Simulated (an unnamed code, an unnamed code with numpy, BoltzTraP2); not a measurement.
# HgI (Moschelite): electron mobility, Hellwarth polaron against temperature, fitted and tested on a withheld row

The database entry behind the starting cell is an old determination (1927), so it need not match the best structure at ambient conditions.

System: HgI (Moschelite), 2 Hg and 2 I in the cell, space group I4/mmm. Cell as run: a = 6.679, b = 6.679, c = 6.679 Å, angles 139.2, 139.2, 59.0°, 4 atoms. From the study “What limits the mobility in HgI (Moschelite)”.

Method: DFT PBEsol+D3(BJ), scalar-relativistic, plane waves, PAW (unnamed code). Settings shared by all rows: cutoff 420 eV. The relaxation-time mobilities include in-scattering, computed again from the inputs after a first pass without it. The continuum model cannot tell whether a carrier traps itself on a few atoms, as holes do in many halides and oxides. Two models stand side by side: the polaron model dresses the carrier and counts polar modes alone, while the relaxation-time model keeps the bare mass and adds acoustic and impurity scattering, so their mobilities need not agree. Hellwarth's formula also reads low where kT is well under the phonon energy, by about 3kT/2ħω. These are closed-form models on parabolic, isotropic bands, good for trends.

Models at n = N_ionised = 1e16 cm^-3; no intervalley or optical deformation scattering.

Computed values, one withheld:

```
temperature (K)  electron mobility, Hellwarth polaron (cm²/Vs)
            100                                            819
            150                                            565
            200                                            459
            300                                              ?
            400                                            306
            500                                            272
            700                                            230
```

Fit the rows given and predict the electron mobility, Hellwarth polaron at temperature = 300 K.

**Law.** Phonon-limited mobilities often follow a power of the temperature over a limited range, a straight line of ln μ against ln T. Only rows from 200 K up are used. In symbols, ln μ = c0 + c1 ln T, with electron mobility, Hellwarth polaron in cm²/Vs.

**Fit.** Least squares on 4 rows: the means are 6.01388 for ln T and 5.72415 for ln μ; the sums about the means are Sxx = 0.841449 and Sxy = -0.467189. So c1 = Sxy/Sxx = -0.55522 and c0 = 5.72415 − c1 × 6.01388 = 9.0632.

```
temperature (K)    ln T    ln μ  computed    fit  computed − fit
            200  5.2983  6.1291       459  455.5             3.5
            400  5.9915  5.7236       306  310.0            -4.0
            500  6.2146  5.6058       272  273.9            -1.9
            700  6.5511  5.4381       230  227.2             2.8
```

The exponent is c1 = -0.555, so μ goes as T^-0.56 over this range.

**Prediction.** At temperature = 300 K, ln T = 5.7038, the fit gives ln μ = 5.8963, so the law predicts 363.7 cm²/Vs. The computed value is 358 cm²/Vs, 5.7 below the prediction (1.6 % of it). The row lies between fitted rows, so this is an interpolation.

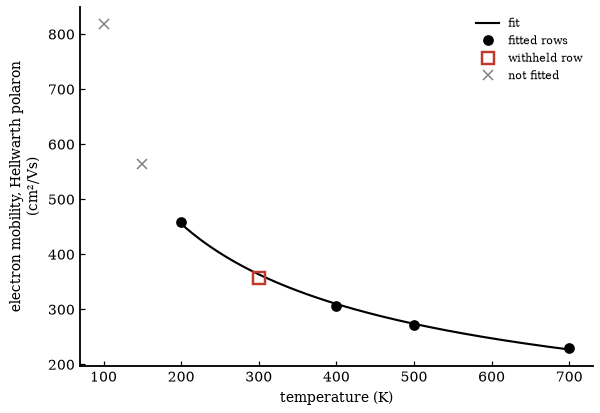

The rows, the fitted law and the withheld row.

Measured cost of this study's runs, whether or not they are used above (PBEsol+D3(BJ), HgI, 4 atoms), all on 2 threads of Intel Xeon Platinum 8375C at 2.90GHz (Ice Lake), shared host:

| program | run | k-mesh | cutoff | dense mesh | runs | wall time |
| --- | --- | --- | --- | --- | --- | --- |
| unnamed code | SCF | 6×6×6 | 420 eV | – | 2 | 2.8 to 4.3 s each |
| unnamed code | cell relaxation | 6×6×6 | 420 eV | – | 1 | 29 s |
| unnamed code | cell relaxation | 8×8×8 | 420 eV | – | 2 | 33 to 42 s each |
| unnamed code | SCF, dense-mesh levels and bands, from a saved state | 8×8×8 | 420 eV | 16×16×16 | 1 | 38 s |
| unnamed code | SCF and states at listed k-points, from a saved state | 8×8×8 | 420 eV | – | 3 | 9.7 to 26 s each |
| BoltzTraP2 | BoltzTraP2 interpolation and integration | – | – | 16×16×16 | 1 | 12 s |
| unnamed code | relaxation of atoms and states at listed k-points | 6×6×6 | 420 eV | – | 6 | 12 to 14 s each |
| unnamed code | DFPT phonons | 8×8×8 | 420 eV | – | 1 | 7.3 min |

[Launcher and loader lines and one remark on files are left out of these logs.]

[Logs are printed without paths, hosts, clocks, repeated set-up lines and the standing remarks that a program may print on its own settings, such as how far it seeks lower states.]

[Hosts, paths, dates, database ids (printed as entryN), source tags and the programs' standing remarks are cut or masked in the printed files.]
